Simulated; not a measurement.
## Run report: Ce³⁺, atomic calculation

- system: the cerium ion Ce³⁺ in the configuration [Xe] 4f1 (high spin).
- method: scalar-relativistic Kohn-Sham, PBE, spin-polarised, spherical densities, finite nucleus (the in-house radial solver)

## The input
```
Z 58
configuration [Xe] 4f1
relativity scalar-relativistic
functional pbe,pbe
spin polarised
nucleus finite rms 4.8771 fm
c 137.035999084
```

Energies in input and log are in hartree, lengths in bohr (the nuclear radius in fm).

Launched within a batch (the task file carries these settings):
```bash
python <driver script> task.json out
```

## Log
```
1s      1   1.0000       -1480.63515892
2s      1   1.0000        -237.80815603
2p      1   3.0000        -213.08372031
3s      1   1.0000         -51.89250116
3p      1   3.0000         -44.02789462
3d      1   5.0000         -32.85306785
4s      1   1.0000         -11.20094268
4p      1   3.0000          -8.63349062
4d      1   5.0000          -4.93720297
4f      1   1.0000          -1.06467334
5s      1   1.0000          -2.34814468
5p      1   3.0000          -1.69422348
1s      2   1.0000       -1480.63516385
2s      2   1.0000        -237.80813391
2p      2   3.0000        -213.08372145
3s      2   1.0000         -51.88306442
3p      2   3.0000         -44.01849786
3d      2   5.0000         -32.84575520
4s      2   1.0000         -11.17311383
4p      2   3.0000          -8.60528741
4d      2   5.0000          -4.90860088
4f      2   0.0000          -1.03901662
5s      2   1.0000          -2.33009128
5p      2   3.0000          -1.68027583
Etot -8858.709091853181
Ekin 9388.640967142583
Encl -21410.345026416697
Eh 3371.5794157017426
Exc -208.58444828080977
err 1.0074130035522618e-08
it 14
```

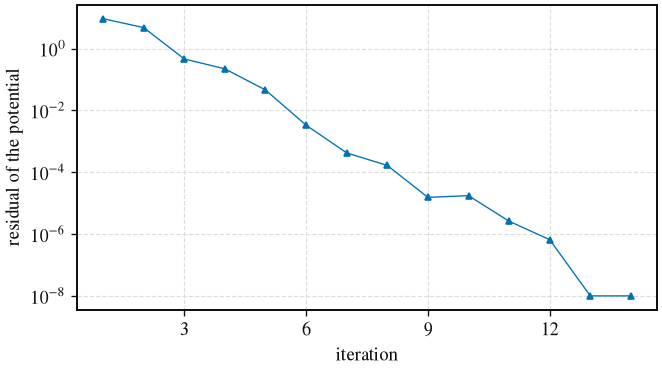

Figure 1. Convergence: residual of the potential against the iteration. The residual falls almost steadily, with no more than small rises or pauses. It goes from 9.3 to 1.0×10⁻⁸ in 14 steps.

## Slater integrals of the outer shells (hartree)

| integral | value |
| --- | --- |
| F0(4f,4f) | 0.8786 |
| F2(4f,4f) | 0.4105 |
| F4(4f,4f) | 0.2561 |
| F6(4f,4f) | 0.1838 |
| F0(4f,5p) | 0.6135 |
| F2(4f,5p) | 0.2326 |
| G2(4f,5p) | 0.1352 |
| G4(4f,5p) | 0.1027 |
| F0(4f,5s) | 0.6766 |
| G3(4f,5s) | 0.1490 |
| F0(4f,4d) | 1.0123 |
| F2(4f,4d) | 0.4760 |
| F4(4f,4d) | 0.3016 |
| G1(4f,4d) | 0.5623 |

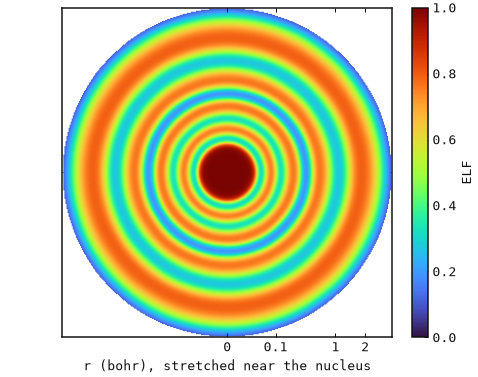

Figure 2. The electron localisation function as a disc about the nucleus, with the radius drawn as r to the power 0.35. Rings of low ELF, its minima, lie near r = 0.036, 0.14, 0.41 and 1.1 bohr and part the shells. Its maxima away from the nucleus lie near 0.0011 bohr (1.00), 0.075 bohr (0.75), 0.25 bohr (0.76), 0.65 bohr (0.76) and 1.9 bohr (0.79).

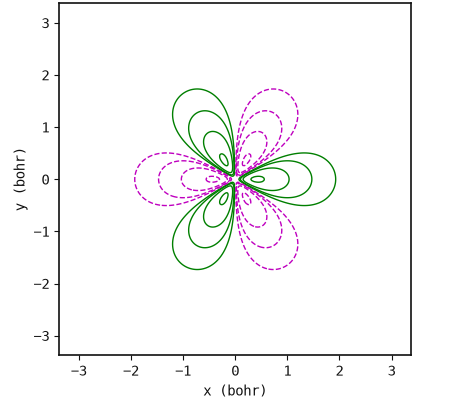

Figure 3. One occupied orbital of up spin is shown. In the xy plane through the nucleus, contours of ψ are drawn, solid for positive and dashed for negative values, each about twice the one before. The radial function comes from the spherical calculation and is multiplied by a real spherical harmonic; the overall sign is chosen so that the largest lobe of P(r) is positive; at the scalar-relativistic level it is the large component. It is 4f(x(x²−3y²)) of up spin. It has three nodal planes that hold the z axis and no radial node. The maximum of P² lies at 0.706 bohr, ⟨r⟩ = 1.06 bohr, 90 % of the charge lies within 1.80 bohr, and the eigenvalue is −29.0 eV, with 1 electron in the shell for this spin.

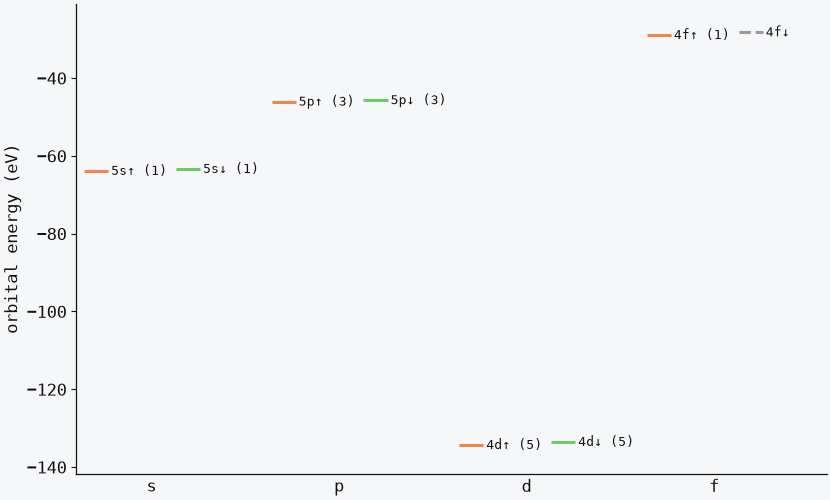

Figure 4. The outer levels are drawn (occupations in brackets, up spins at the left of each column and down spins at the right, empty levels dashed). The highest occupied level is 4f up at −29.0 eV. The highest 3 occupied levels, from the top down, are 4f up (−29.0 eV), 5p down (−45.7 eV), 5p up (−46.1 eV). The lowest empty level drawn is 4f down at −28.3 eV. The largest exchange splitting (down less up) among the shells drawn in both spins is that of 4d, 0.778 eV.

## Results in brief

- outcome: converged
- total energy: −8858.7091 hartree
- kinetic energy: 9388.6410 hartree
- electron–nucleus energy: −21410.3450 hartree
- Hartree energy: 3371.5794 hartree
- exchange–correlation energy: −208.584448 hartree
- radius at density 0.001 e/bohr³: 3.46 bohr
- SCF iterations: 14
- hardware: 1 CPU thread, shared host

Time and hardware: the run behind this needed 0.28 s of wall time on one thread (processor not recorded).
